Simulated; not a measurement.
**SiPO (sextet): one geometry, many settings**

Aim: run SiPO (sextet) at one geometry under a spread of methods and options, and see what each costs and gives.

Program: an electronic-structure code, Gaussian basis. Level of theory: the settings change from run to run. These are calculated values, not measurements.

35 further runs of the same task are left out: 11 for a known fault of the program, 11 that didn't finish, 13 set aside as unsound or not needed. Runs told in other sessions of the task aren't counted.

## Step 1: What is computed

The geometry is a PBE0/def2-TZVP stationary point (not a proven minimum) of the parent state, kept for this charge and spin.

3 atoms, charge 0, spin multiplicity 6.

Atoms are counted from 1 here; the program's logs count them from 0.

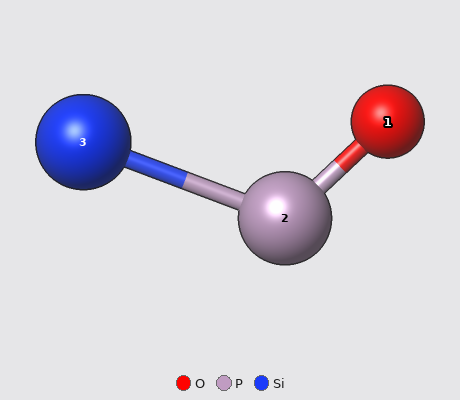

The geometry (oxygen red, phosphorus pink, silicon blue); atoms are numbered from 1 in the order of the file.

## Step 2: HF (UHF)/cc-pVDZ

The input, in.yaml:

```yaml
crystal:
  periodic: [false, false, false]
  atoms:
    - {symbol: O, position_ang: [0.000000, -0.621986, 1.603231]}
    - {symbol: P, position_ang: [0.000000, 0.473546, 0.601473]}
    - {symbol: Si, position_ang: [0.000000, -0.167920, -1.576637]}
basis:
  gaussian: {orbitals: cc-pVDZ}
magnetization: {spin_polarized: true, initial_magnetization: 5}
hamiltonian: {xc: hf, pseudopotentials: {relativity: none}}
output: {orbitals: {seedname: orbitals}}
```

The run is started by

```console
$ dft run in.yaml --threads 1 --pin off --events-out ev --progress --plain --max-ram 2393MiB
```

The log of the run:

```text
Functional definition: HF
  name "HF"
  cite "Fock, Z. Phys. 61, 126 (1930) doi:10.1007/BF01340294"
  parent pbe
  exchange = exact_x
  correlation = 0
506 factors; integrals over basis functions are off by at most 8.6e-4 eV
mean field evaluation 1: about -19163.5910 eV, gradient 1.6e1 eV
mean field evaluation 2: about -19163.6571 eV, gradient 1.6e1 eV
mean field evaluation 4: about -19165.6770 eV, gradient 4.3e0 eV
mean field evaluation 8: about -19166.2715 eV, gradient 5.4e-1 eV
mean field evaluation 16: about -19166.3316 eV, gradient 3.3e-3 eV
mean field evaluation 32: about -19166.2472 eV, gradient 6.0e-1 eV
mean field evaluation 64: about -19165.7086 eV, gradient 2.6e0 eV
mean field evaluation 96: about -19161.7669 eV, gradient 2.2e0 eV
mean field evaluation 128: about -19166.0788 eV, gradient 1.3e0 eV
mean field -19166.33157306 eV, -704.3496939037 hartree, gradient 1.3e-5 eV, S^2 8.794541; 4 other end points of the search recorded, 0 dependent functions left out
reference -19166.33157306 eV, -704.3496939037 hartree; 21, 16 occupied and 29, 34 virtual orbitals, 506 factors
Total energy: -19166.33157306 eV, -704.3496939037 hartree
```

It took 1.9 s on 1 thread of Arm Neoverse V1, shared host.

From the report: ⟨S²⟩ of the determinant 8.795 (pure sextet: 8.75).

## Step 3: MP2 on UHF/cc-pVDZ

Edit in.yaml of step 2 so:

```diff
@@ -9,3 +9,4 @@
 magnetization: {spin_polarized: true, initial_magnetization: 5}
-hamiltonian: {xc: hf, pseudopotentials: {relativity: none}}
-output: {orbitals: {seedname: orbitals}}
+hamiltonian: {pseudopotentials: {relativity: scalar}}
+correlation: {method: mp2, electrons: all}
+scf: {lower_state_search: off}
```

The command is unchanged.

The log of the run, shortened:

```text
Functional definition: HF
  name "HF"
  cite "Fock, Z. Phys. 61, 126 (1930) doi:10.1007/BF01340294"
  parent pbe
[...]
506 factors; integrals over basis functions are off by at most 8.6e-4 eV
[...]
mean field -19202.25424112 eV, -705.6698276059 hartree, gradient 3.6e-6 eV, S^2 8.793589; 0 other end points of the search recorded, 0 dependent functions left out
reference -19202.25424112 eV, -705.6698276059 hartree; 21, 16 occupied and 29, 34 virtual orbitals, 506 factors
second order -8.29154257 eV of doubles, -0.00000000 eV of singles
Total energy: -19210.54578369 eV, -705.9745361751 hartree
Relativity: scalar
Checks for a lower state left out: stability, starts, cluster_reference, orbital_swaps, neighbouring_geometries, increment
```

It took 0.6 s on 1 thread of Arm Neoverse V1, shared host.

From the report: ⟨S²⟩ of the determinant 8.794 (pure sextet: 8.75).

## Step 4: CCSD/cc-pVDZ

The input, in.yaml:

```yaml
crystal:
  periodic: [false, false, false]
  atoms:
    - {symbol: O, position_ang: [0.000000, -0.621986, 1.603231]}
    - {symbol: P, position_ang: [0.000000, 0.473546, 0.601473]}
    - {symbol: Si, position_ang: [0.000000, -0.167920, -1.576637]}
basis:
  gaussian: {orbitals: cc-pVDZ}
magnetization: {spin_polarized: false, initial_magnetization: 5}
hamiltonian: {xc: {name: PBE}}
correlation: {method: ccsd, electrons: outside_noble_gas, diis_vectors: 12}
```

The command is unchanged.

The log of the run, shortened:

```text
Functional definition: PBE
  name "PBE"
  cite "Perdew, Burke & Ernzerhof, Phys. Rev. Lett. 77, 3865 (1996) doi:10.1103/PhysRevLett.77.3865"
  parent pbe
[...]
506 factors; integrals over basis functions are off by at most 8.6e-4 eV
[...]
mean field -19196.07361134 eV, -705.4426936507 hartree, gradient 4.7e-6 eV, S^2 8.750000; 4 other end points of the search recorded, 0 dependent functions left out
[...]
11 core orbitals not correlated: weight in the atoms' cores, before any rotation towards them, 1.000 or more for the frozen orbitals, at most 0.000 for the correlated occupied ones
reference -19164.95098096 eV, -704.2989580801 hartree; 10, 5 occupied and 29, 34 virtual orbitals, 506 factors
second order -9.61199862 eV of doubles, -0.73582606 eV of singles
cycle   1  -9.37811866 eV  change    9.5e-1 eV  update   1.5e-1
[...]
cycle  14  -10.01389626 eV  change    3.4e-6 eV  update   1.4e-5
Total energy: -19174.96487722 eV, -704.6669619799 hartree
```

Wall time 8 s (1 thread of Arm Neoverse V1, shared host).

From the report: correlation -10.0139 eV; T1 0.028; largest double amplitude 0.04. The orbitals are Kohn-Sham ones, so correlation energy and T1 don't compare with those on Hartree-Fock orbitals.

## Step 5: MRCISD+Q(7,7)/STO-3G

The input, in.yaml:

```yaml
crystal:
  periodic: [false, false, false]
  atoms:
    - {symbol: O, position_ang: [0.000000, -0.621986, 1.603231]}
    - {symbol: P, position_ang: [0.000000, 0.473546, 0.601473]}
    - {symbol: Si, position_ang: [0.000000, -0.167920, -1.576637]}
basis:
  gaussian: {orbitals: STO-3G}
magnetization: {spin_polarized: false, initial_magnetization: 5}
correlation: {method: fic_mrcisd_q, electrons: all, active_space: {window: {electrons: 7, orbitals: 7}}}
```

Launched as before.

The log of the run, shortened:

```text
Functional definition: HF
  name "HF"
  cite "Fock, Z. Phys. 61, 126 (1930) doi:10.1007/BF01340294"
  parent pbe
[...]
261 factors; integrals over basis functions are off by at most 1.2e-5 eV
[...]
mean field -18942.41899997 eV, -696.1210586160 hartree, gradient 1.1e-6 eV, S^2 8.750000; 10 other end points of the search recorded, 0 dependent functions left out
reference -18942.41899997 eV, -696.1210586160 hartree; 21, 16 occupied and 2, 7 virtual orbitals, 261 factors
state -18942.97194890 eV, -696.1413791147 hartree
contracted CI cycle   1: correlation 0.00000000 eV, 0.0000000000 hartree, residual 8.55e0 eV
contracted CI cycle   2: correlation -1.27247168 eV, -0.0467624718 hartree, residual 1.85e0 eV
contracted CI cycle   3: correlation -1.38700724 eV, -0.0509715760 hartree, residual 8.81e-1 eV
contracted CI cycle   4: correlation -1.42108461 eV, -0.0522238963 hartree, residual 5.50e-1 eV
[...]
contracted CI cycle   6: correlation -1.66479026 eV, -0.0611799136 hartree, residual 2.75e-1 eV
contracted CI cycle   7: correlation -1.66663133 eV, -0.0612475718 hartree, residual 1.18e-1 eV
contracted CI cycle   8: correlation -1.66692604 eV, -0.0612584019 hartree, residual 4.82e-2 eV
contracted CI cycle   9: correlation -1.66697815 eV, -0.0612603172 hartree, residual 1.97e-2 eV
contracted CI cycle  10: correlation -1.66698737 eV, -0.0612606560 hartree, residual 8.89e-3 eV
contracted CI cycle  11: correlation -1.66698909 eV, -0.0612607193 hartree, residual 3.57e-3 eV
contracted CI cycle  12: correlation -1.66698934 eV, -0.0612607284 hartree, residual 1.39e-3 eV
state -18942.81254549 eV, -696.1355211472 hartree; corrected -18944.67595676 eV, -696.2040002484 hartree
state -18942.81254549 eV, -696.1355211472 hartree; corrected -18944.67595676 eV, -696.2040002484 hartree
WARN: the results are in doubt because another end's mean lies 0.159 eV lower, and its corrected mean 0.177 eV higher
Total energy: -18944.67595676 eV, -696.2040002484 hartree
In doubt: another end's mean lies 0.159 eV lower, and its corrected mean 0.177 eV higher
```

Run time: 2.6 s. Hardware: 1 thread of Arm Neoverse V1, shared host.

From the report: 29 determinants; active occupations 1.98, 1.00, 1.00, 1.00, 1.00, 1.00, 0.02. The program marks this result as in doubt; its last lines say why.

## Step 6: NEVPT2(5,6)/cc-pVDZ

The input, in.yaml:

```yaml
crystal:
  periodic: [false, false, false]
  atoms:
    - {symbol: O, position_ang: [0.000000, -0.621986, 1.603231]}
    - {symbol: P, position_ang: [0.000000, 0.473546, 0.601473]}
    - {symbol: Si, position_ang: [0.000000, -0.167920, -1.576637]}
basis:
  gaussian: {orbitals: cc-pVDZ}
magnetization: {spin_polarized: false, initial_magnetization: 5}
correlation: {method: sc_nevpt2, electrons: outside_noble_gas, active_space: {window: {electrons: 5, orbitals: 6}, states: [{multiplicity: 6, weights: [1, 0.5, 1]}]}}
```

Same command.

The log of the run, shortened:

```text
Functional definition: HF
  name "HF"
  cite "Fock, Z. Phys. 61, 126 (1930) doi:10.1007/BF01340294"
  parent pbe
[...]
920 factors; integrals over basis functions are off by at most 1.5e-7 eV
[...]
mean field -19165.95857590 eV, -704.3359865109 hartree, gradient 2.7e-6 eV, S^2 8.750000; 13 other end points of the search recorded, 0 dependent functions left out
reference -19165.95857590 eV, -704.3359865109 hartree; 21, 16 occupied and 29, 34 virtual orbitals, 920 factors
state -19165.82882390 eV, -704.3312182130 hartree
state -19162.13985845 eV, -704.1956512331 hartree
state -19160.98857231 eV, -704.1533422478 hartree
state -19165.82882390 eV, -704.3312182130 hartree; corrected -19173.95676488 eV, -704.6299145346 hartree
state -19162.13985845 eV, -704.1956512331 hartree; corrected -19170.59611565 eV, -704.5064129535 hartree
state -19160.98857231 eV, -704.1533422478 hartree; corrected -19169.06609813 eV, -704.4501858464 hartree
Total energy: -19171.32836833 eV, -704.5333227431 hartree
```

Wall time 8 s (1 thread of Arm Neoverse V1, shared host).

From the report: 4 determinants; active occupations (of the averaged states) 1.00, 1.00, 1.00, 0.80, 0.60, 0.60.

## Step 7: CASSCF(15,10)/cc-pVDZ

The input, in.yaml:

```yaml
crystal:
  periodic: [false, false, false]
  atoms:
    - {symbol: O, position_ang: [0.000000, -0.621986, 1.603231]}
    - {symbol: P, position_ang: [0.000000, 0.473546, 0.601473]}
    - {symbol: Si, position_ang: [0.000000, -0.167920, -1.576637]}
basis:
  gaussian: {orbitals: cc-pVDZ}
magnetization: {spin_polarized: false, initial_magnetization: 5}
correlation: {active_space: {window: {electrons: 15, orbitals: 10}, states: [{multiplicity: 6, weights: [1, 1, 1]}], root: 1}}
accuracy: high
output: {forces: true}
```

The command is unchanged.

The log of the run, shortened:

```text
Functional definition: HF
  name "HF"
  cite "Fock, Z. Phys. 61, 126 (1930) doi:10.1007/BF01340294"
  parent pbe
[...]
1013 factors; integrals over basis functions are off by at most 3.4e-9 eV
[...]
mean field -19165.95857597 eV, -704.3359865136 hartree, gradient 2.7e-8 eV, S^2 8.750000; 13 other end points of the search recorded, 0 dependent functions left out
reference -19165.95857597 eV, -704.3359865136 hartree; 21, 16 occupied and 29, 34 virtual orbitals, 1013 factors
state -19166.05753929 eV, -704.3396233485 hartree
state -19164.99848143 eV, -704.3007036901 hartree
state -19164.41004584 eV, -704.2790790811 hartree
[...]
Total energy: -19164.99848143 eV, -704.3007036901 hartree
Atom 0 at     0.000000    -0.621986     1.603231 Å, force     0.000000    -8.988843     7.546365 eV/Å
Atom 1 at     0.000000     0.473546     0.601473 Å, force    -0.000000     9.911052    -5.564484 eV/Å
Atom 2 at     0.000000    -0.167920    -1.576637 Å, force     0.000000    -0.922208    -1.981881 eV/Å
Dipole moment:     0.000000     0.092926     0.324439 e Å
```

Run time: 11 s. Hardware: 1 thread of Arm Neoverse V1, shared host.

From the report: 252 determinants; active occupations (of the averaged states) 2.00, 2.00, 1.98, 1.69, 1.65, 1.63, 1.04, 1.02, 1.00, 1.00.

## Step 8: BCCD on ROHF/6-31G*

The input, in.yaml:

```yaml
crystal:
  periodic: [false, false, false]
  atoms:
    - {symbol: O, position_ang: [0.000000, -0.621986, 1.603231]}
    - {symbol: P, position_ang: [0.000000, 0.473546, 0.601473]}
    - {symbol: Si, position_ang: [0.000000, -0.167920, -1.576637]}
basis:
  gaussian: {orbitals: "6-31G*"}
magnetization: {spin_polarized: false, initial_magnetization: 5}
correlation: {method: bccd, electrons: valence}
output: {forces: true}
```

Launched as before.

The log of the run, shortened:

```text
Functional definition: HF
  name "HF"
  cite "Fock, Z. Phys. 61, 126 (1930) doi:10.1007/BF01340294"
  parent pbe
[...]
457 factors; integrals over basis functions are off by at most 7.7e-4 eV
[...]
mean field -19165.05939267 eV, -704.3029421366 hartree, gradient 2.1e-6 eV, S^2 8.750000; 14 other end points of the search recorded, 0 dependent functions left out
[...]
determinant -19165.05939267 eV, -704.3029421366 hartree, with singles and doubles -19173.83227285 eV, -704.6253395369 hartree
determinant -19164.18795891 eV, -704.2709175370 hartree, with singles and doubles -19172.46245949 eV, -704.5749998245 hartree
determinant -19160.78080549 eV, -704.1457069582 hartree, with singles and doubles -19169.27062644 eV, -704.4577021235 hartree
11 core orbitals not correlated: weight in the atoms' cores, before any rotation towards them, 1.000 or more for the frozen orbitals, at most 0.000 for the correlated occupied ones
reference -19165.05939267 eV, -704.3029421366 hartree; 10, 5 occupied and 32, 37 virtual orbitals, 457 factors
second order -7.57906148 eV of doubles, -0.20447282 eV of singles
cycle   1  -8.73303783 eV  change    4.0e-2 eV  update   4.6e-2
[...]
cycle  21  -8.78367554 eV  change    4.5e-8 eV  update   9.5e-8
[...]
Total energy: -19173.84306821 eV, -704.6257362590 hartree
Atom 0 at     0.000000    -0.621986     1.603231 Å, force     0.000000    -2.947904     2.388169 eV/Å
Atom 1 at     0.000000     0.473546     0.601473 Å, force     0.000000     3.086352    -2.443066 eV/Å
Atom 2 at     0.000000    -0.167920    -1.576637 Å, force    -0.000000    -0.138449     0.054897 eV/Å
Dipole moment:    -0.000000     0.209892    -0.496593 e Å
```

Run time: 18 s. Hardware: 1 thread of Arm Neoverse V1, shared host.

From the report: correlation -8.7837 eV; largest double amplitude 0.04.

## Step 9: BCCD(T) on ROHF/6-31G

Edit in.yaml of step 8 so:

```diff
@@ -7,5 +7,6 @@
 basis:
-  gaussian: {orbitals: "6-31G*"}
+  gaussian: {orbitals: 6-31G}
 magnetization: {spin_polarized: false, initial_magnetization: 5}
-correlation: {method: bccd, electrons: valence}
+correlation: {method: bccd_t, electrons: outside_noble_gas}
+accuracy: high
 output: {forces: true}
```

Same command.

The log of the run, shortened:

```text
Functional definition: HF
  name "HF"
  cite "Fock, Z. Phys. 61, 126 (1930) doi:10.1007/BF01340294"
  parent pbe
[...]
710 factors; integrals over basis functions are off by at most 3.3e-9 eV
[...]
mean field -19162.22925970 eV, -704.1989366683 hartree, gradient 3.8e-8 eV, S^2 8.750000; 12 other end points of the search recorded, 0 dependent functions left out
[...]
determinant -19162.22925970 eV, -704.1989366683 hartree, with singles and doubles -19167.41341210 eV, -704.3894507552 hartree
determinant -19161.33610671 eV, -704.1661139014 hartree, with singles and doubles -19165.72335141 eV, -704.3273421704 hartree
determinant -19157.92441893 eV, -704.0407366881 hartree, with singles and doubles -19162.45783290 eV, -704.2073365786 hartree
11 core orbitals not correlated: weight in the atoms' cores, before any rotation towards them, 1.000 or more for the frozen orbitals, at most 0.000 for the correlated occupied ones
reference -19162.22925970 eV, -704.1989366683 hartree; 10, 5 occupied and 14, 19 virtual orbitals, 710 factors
second order -4.20455708 eV of doubles, -0.11640087 eV of singles
cycle   1  -5.12650808 eV  change    5.8e-2 eV  update   6.3e-2
[...]
cycle  30  -5.16904164 eV  change  -3.4e-11 eV  update  9.6e-10
perturbative correction -0.18830087 eV, -0.0069199294 hartree
[...]
Total energy: -19167.58660221 eV, -704.3958153743 hartree
Atom 0 at     0.000000    -0.621986     1.603231 Å, force    -0.000000    -7.721449     6.841219 eV/Å
Atom 1 at     0.000000     0.473546     0.601473 Å, force     0.000000     8.244824    -5.438620 eV/Å
Atom 2 at     0.000000    -0.167920    -1.576637 Å, force    -0.000000    -0.523375    -1.402599 eV/Å
Dipole moment:    -0.000000     0.203314    -0.591072 e Å
```

Wall time 12 s (1 thread of Arm Neoverse V1, shared host).

From the report: correlation -5.3573 eV; largest double amplitude 0.06.

## Step 10: CCSDTQ on UHF/STO-3G

The input, in.yaml:

```yaml
crystal:
  periodic: [false, false, false]
  atoms:
    - {symbol: O, position_ang: [0.000000, -0.621986, 1.603231]}
    - {symbol: P, position_ang: [0.000000, 0.473546, 0.601473]}
    - {symbol: Si, position_ang: [0.000000, -0.167920, -1.576637]}
basis:
  gaussian: {orbitals: STO-3G, fitting: {mean_field: def2-universal-jkfit}}
magnetization: {spin_polarized: true, initial_magnetization: 5}
correlation: {method: ccsdtq, electrons: outside_noble_gas}
```

Same command.

The log of the run, shortened:

```text
Functional definition: HF
  name "HF"
  cite "Fock, Z. Phys. 61, 126 (1930) doi:10.1007/BF01340294"
  parent pbe
[...]
333 factors; integrals over basis functions are off by at most 8.1e-3 eV
[...]
mean field -18942.47340610 eV, -696.1230580047 hartree, gradient 2.2e-6 eV, S^2 8.754244; 12 other end points of the search recorded, 0 dependent functions left out
determinant -18942.47340610 eV, -696.1230580047 hartree, with singles and doubles -18944.53562136 eV, -696.1988430174 hartree
determinant -18941.68997471 eV, -696.0942674319 hartree, with singles and doubles -18943.09104166 eV, -696.1457556926 hartree
determinant -18937.02569699 eV, -695.9228583873 hartree, with singles and doubles -18938.41605183 eV, -695.9739529852 hartree
11 core orbitals not correlated: weight in the atoms' cores, before any rotation towards them, 1.000 or more for the frozen orbitals, at most 0.000 for the correlated occupied ones
reference -18942.47340610 eV, -696.1230580047 hartree; 10, 5 occupied and 2, 7 virtual orbitals, 333 factors
second order -1.25846686 eV of doubles, -0.00000000 eV of singles
cycle   1  -1.55672118 eV  change   -3.0e-1 eV  update   8.1e-2
[...]
cycle  21  -2.15802030 eV  change    6.5e-7 eV  update   1.7e-6
Total energy: -18944.63142640 eV, -696.2023637878 hartree
```

Run time: 23 s. Hardware: 1 thread of Arm Neoverse V1, shared host.

From the report: ⟨S²⟩ of the determinant 8.754 (pure sextet: 8.75); correlation -2.1580 eV; T1 0.056; largest double amplitude 0.13.

## Step 11: The runs in one table

Where basis and cores are those of an earlier UCCSDT(Q)/cc-pVDZ run (-19175.6293 eV), and the records show the same count of frozen orbitals and kind of state, the miss against it is given; a blank cell means that this couldn't be shown. † marks a result that the program doubts.

| level | correlated | functions | energy (eV) | from UCCSDT(Q) (meV) | time |
| --- | --- | --- | --- | --- | --- |
| HF (UHF)/cc-pVDZ |  | 50 | -19166.3316 |  | 1.9 s |
| MP2 on UHF/cc-pVDZ (relativity set) | all | 50 | -19210.5458 |  | 0.6 s |
| CCSD/cc-pVDZ (on PBE orbitals) | outside noble gas | 50 | -19174.9649 | 664.4 | 8 s |
| MRCISD+Q(7,7)/STO-3G † | all | 23 | -18944.6760 |  | 2.6 s |
| NEVPT2(5,6)/cc-pVDZ (mean of several states) | outside noble gas | 50 | -19171.3284 |  | 8 s |
| CASSCF(15,10)/cc-pVDZ (excited root 1 of an average) |  | 50 | -19164.9985 |  | 11 s |
| BCCD on ROHF/6-31G* | valence | 53 | -19173.8431 |  | 18 s |
| BCCD(T) on ROHF/6-31G | outside noble gas | 35 | -19167.5866 |  | 12 s |
| CCSDTQ on UHF/STO-3G | outside noble gas | 23 | -18944.6314 |  | 23 s |

## Step 12: Summary of results

| quantity | value |
| --- | --- |
| runs | 9 |
| quickest | MP2 on UHF/cc-pVDZ (relativity set), 0.6 s |
| slowest | CCSDTQ on UHF/STO-3G, 23 s |

In words: Total energies in different bases, with other cores or another treatment of relativity can't be set against each other. CCSDTQ on UHF/STO-3G took 38 times as long as MP2 on UHF/cc-pVDZ (relativity set); the jobs differ in more than the method. Cores frozen from Kohn-Sham orbitals shift the total energy.
